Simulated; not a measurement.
Run report: AlP, single-point calculation

The run: single-point calculation of AlP (F-43m, 2 atoms in the cell). Method and program: DFT, PBE, plane waves, PAW, no spin polarisation.

The structure derives from an entry of the Crystallography Open Database. Figures and captions count atoms from 1; the log counts them from 0 in places.

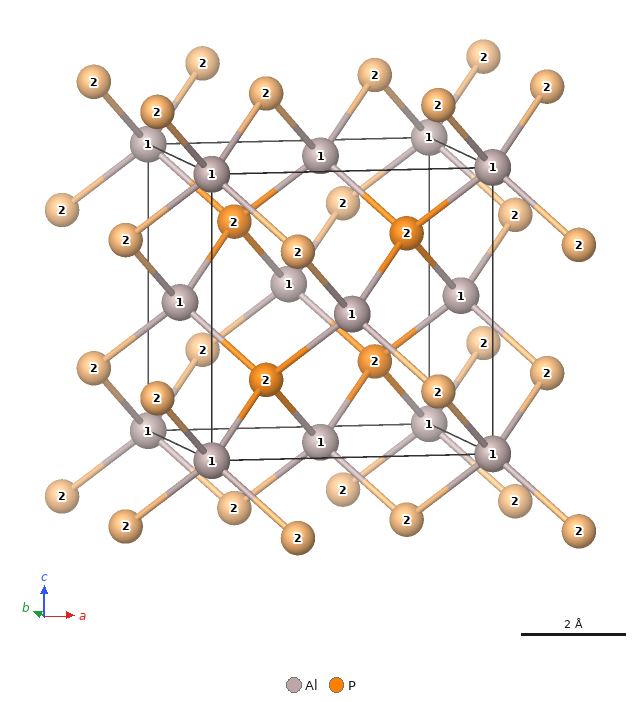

The input geometry (ball-and-stick view of the cell 4 times as large as that of the calculation, set on its symmetry axes, seen slightly off an axis; neighbours outside the cell are drawn fainter; atoms are numbered from 1 in the order of the input). Near neighbours in the crystal (not all of them lie inside the picture): Al has 4 P at 2.40 Å; P has 4 Al at 2.40 Å.

**Input**
```yaml
crystal:
  lattice:
    - [0.0, 2.7721236948, 2.7721236948]
    - [2.7721236948, 0.0, 2.7721236948]
    - [2.7721236948, 2.7721236948, 0.0]
  atoms:
    - { symbol: Al, position: [0.0, 0.0, 0.0] }
    - { symbol: P, position: [0.75, 0.75, 0.75] }
basis:
  ecutwfc: "700 eV"
kpoints:
  mp_grid: { grid: [8, 8, 8] }
hamiltonian:
  xc: pbe
scf:
  occupations: { method: fixed }
  mixing: { preconditioner: resta }
output:
  forces: true
  eigenvalues: true
  stress: true
```

Run on 1 thread of AMD EPYC (Zen 5), 64 GiB of memory available, shared host.

Launch command:
```bash
dft run input.yaml --threads 1 --pin off --max-ram 3072MiB --backend cpu --events-out ev --progress --plain --runs-dir out
```

**Log**
```
Engine: dft, x86_64-unknown-linux-gnu
Pseudopotentials: kind: paw
Pseudopotential: Al, paw, valence charge 3, recommended cutoff 420 eV (normal), Al.paw
Pseudopotential: P, paw, valence charge 5, recommended cutoff 420 eV (normal), P.paw
Functional definition: PBE
  parameter kappa = 0.804
  parameter beta = 0.06672455060314922
  exchange = pbe_x(kappa = kappa, mu = beta*pi^2/3)
  correlation = pbe_c(beta = beta)
Crystal: 2 atoms, lattice volume = 42.606 Å³
Basis set: ecut = 700 eV, 1807 PW (Γ), exchange–correlation on 72×72×72 points (8 copies of the dense FFT grid, shifted against one another)
Bands: 8, of which v1, the nominal top of the filled ones, is band 4 counted from 1 (3 counted from 0)
Symmetry: 24 space group operations
Space group: F-43m (ITA 216), of the structure as read, at distance tolerance 3.5e-5 Å
k-points: 29 of 512 (time reversal used)
Non-local potential: Al, projectors of the file, l = 0: 2, l = 1: 2, l = 2: 1
Non-local potential: P, projectors of the file, l = 0: 2, l = 1: 2, l = 2: 2
PAW form: soft (Blöchl's): semilocal exchange-correlation on the pseudo side does not see the compensation charge
PAW one-centre angular grid: Al, 110 points (default); XC on 64 Gauss nodes
PAW one-centre angular grid: P, 110 points (default); XC on 64 Gauss nodes
Initial density: superposition of atomic densities (neutral atoms: chi_scale 0, normalization atom), corrected by the library's trained network
Initial wavefunctions: pseudopotential atomic-orbital guess
Functional: x = pbe(κ = 0.804, μ = 0.2195149727645171), c = pbe(β = 0.06672455060314922)
SCF iter   1: F=—  HF=-1294.440333 eV  |F-HF|=—  |Δ(HF+E_count)|=         —  Δρ=1.39e-3  dr2=1.46e-3  ethr=1.77e-3  ⟨swp⟩=5.5  Hψ=1703  notcnv=0  defer=52
preconditioner: resta → Resta (q_TF=auto, 2.065 Å⁻¹)  ε∞=3.7, the Penn estimate 3.7248143319171607  [insulator: Δε(μ)=1.650 eV  Ē_g=9.748 eV  ℏωp=16.1 eV]
SCF iter   2: F=—  HF=-1294.439962 eV  |F-HF|=—  |Δ(HF+E_count)|=   3.71e-4  Δρ=6.70e-4  dr2=3.28e-4  ethr=1.83e-5  ⟨swp⟩=2.5  Hψ=610  notcnv=0  defer=56
SCF iter   3: F=—  HF=-1294.439972 eV  |F-HF|=—  |Δ(HF+E_count)|=   1.04e-5  Δρ=1.79e-4  dr2=1.54e-5  ethr=4.10e-6  ⟨swp⟩=2.4  Hψ=399  notcnv=0  defer=52
SCF iter   4: F=—  HF=-1294.439984 eV  |F-HF|=—  |Δ(HF+E_count)|=   1.21e-5  Δρ=1.17e-4  dr2=9.31e-6  ethr=1.93e-7  ⟨swp⟩=2.0  Hψ=348  notcnv=0  defer=44
SCF iter   5: F=—  HF=-1294.439981 eV  |F-HF|=—  |Δ(HF+E_count)|=   3.24e-6  Δρ=2.66e-5  dr2=4.23e-7  ethr=1.16e-7  ⟨swp⟩=2.7  Hψ=347  notcnv=0  defer=44
SCF iter   6: F=-1294.439981 eV  HF=-1294.439981 eV  |F-HF|=2.31e-9  |Δ(HF+E_count)|=   7.60e-9  Δρ=4.04e-6  dr2=1.01e-8  ethr=1.25e-9  ⟨swp⟩=9.2  Hψ=1855  notcnv=0
SCF 1 converged in 6 iterations: F = -1294.439981 eV  dr2 = 1.01e-8
  greatest PAW one-centre occupation: 0.780 electrons in one spin orbital (limit 2), on the P atom at site 1 (counted from 0), in its partial waves of l = 0
```

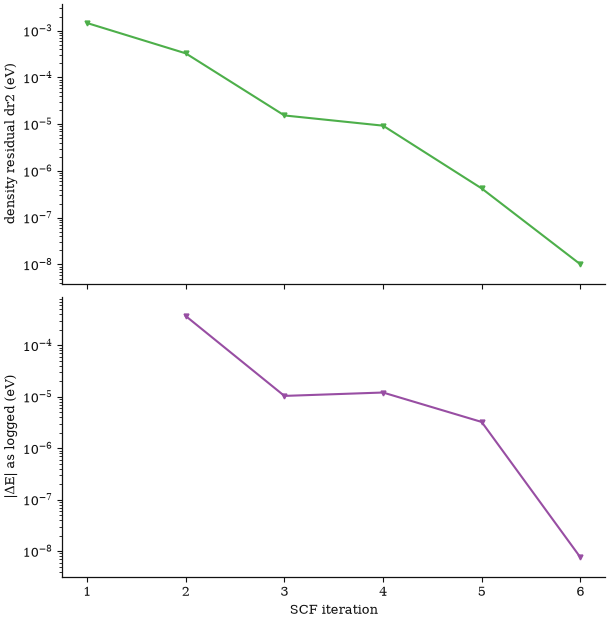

Convergence of the self-consistent field: density residual dr2 and size of the energy change against the SCF iteration. The residual falls at every step.

```
SCF converged after 6 iterations
Free energy (F): -1294.439981 eV
Harris-Foulkes:  -1294.439981 eV  (|F-HF|=2.31e-9)
Internal energy: -1294.439981 eV  (E = F + TS)
E sigma→0 (E₀):  -1294.439981 eV
Fermi energy:    4.611905 eV
--- Per-component energies (eV) ---
  E_band       = 2.233647
  E_kinetic    = 92.495575
  E_local      = -85.590832  (includes V_loc(G=0)·N_el)
  E_nonlocal   = 44.259393
  E_hartree    = 25.834146
  E_xc         = -100.993476
  E_vxc        = -89.353781  (∫ρ·V_xc dr)
  E_paw        = -1036.768254  (= ΣΔE_a)
  E_vpaw       = -11.245713  (= ΣTr[D̂ρ^β])
  E_aug_tail   = -0.000000  (compensation charges beyond the density's cutoff)
  E_ewald      = -233.676533
  E_smearing   = -0.000000  (= −TS)
  E_closure    = 0.000000  (closes the sum)
  Σ components = -1294.439981   (vs F -1294.439981, Δ=0.00e0)
--- Forces (eV/Å), atoms counted from 1 ---
  atom   1  Al    -0.00000000     0.00000000     0.00000000
  atom   2  P      0.00000000    -0.00000000     0.00000000
  max |Σ_I F_I| component: 9.25e-18 eV/Å
--- Stress (GPa, compression-positive) ---
       -1.573239      -0.000000      -0.000000
        0.000000      -1.573239       0.000000
        0.000000       0.000000      -1.573239
  P = ⅓ Tr σ = -1.5732 GPa (-15.732 kbar)
--- Band table (eV; the first three rows and the last of 29) ---
  k-point 0: bands = ["-6.6308", "4.6119", "4.6119", "4.6119", "7.5305", "9.1100", "9.1100", "9.1100"]
  k-point 1: bands = ["-6.4676", "3.4032", "4.4705", "4.4705", "8.0480", "9.3804", "9.3804", "9.5275"]
  k-point 2: bands = ["-6.0101", "1.5216", "4.1879", "4.1879", "7.7544", "9.6909", "9.6909", "11.2555"]
  k-point 28: bands = ["-4.4051", "-0.1874", "1.6128", "1.9516", "8.9255", "10.3227", "10.7223", "10.8331"]
```

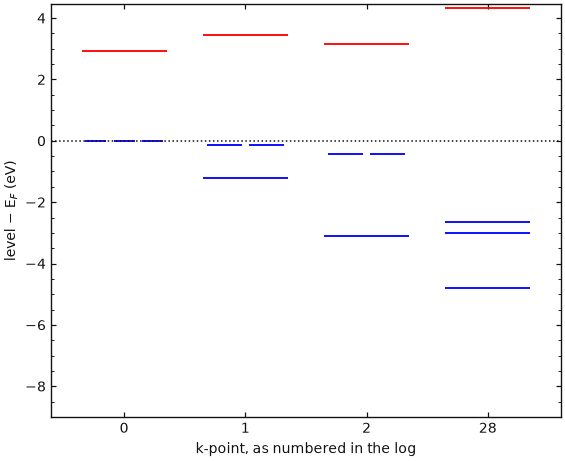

Kohn–Sham levels near the Fermi level (dotted) at the few k-points that the log prints; levels within 0.02 eV of each other stand side by side. Among these points the highest filled and lowest empty levels are 2.92 eV apart; the gap on the full mesh, 1.67 eV, has an edge at a point that isn't printed.

**Key numbers**

```csv
quantity,value
outcome,converged
space group (tolerance 0.01 Å),F-43m (216)
electrons treated,8
free energy,−1294.4400 eV
Fermi energy,4.612 eV
gap on the k-point mesh,1.67 eV
pressure,−1.57 GPa
largest force (length of the vector),under 0.001 eV/Å
wall time,0.93 s
peak memory,0.39 GiB
```

Settings chosen away from the usual ones: scf.mixing.preconditioner set to resta; basis.ecutwfc set to 700 eV (from 420).
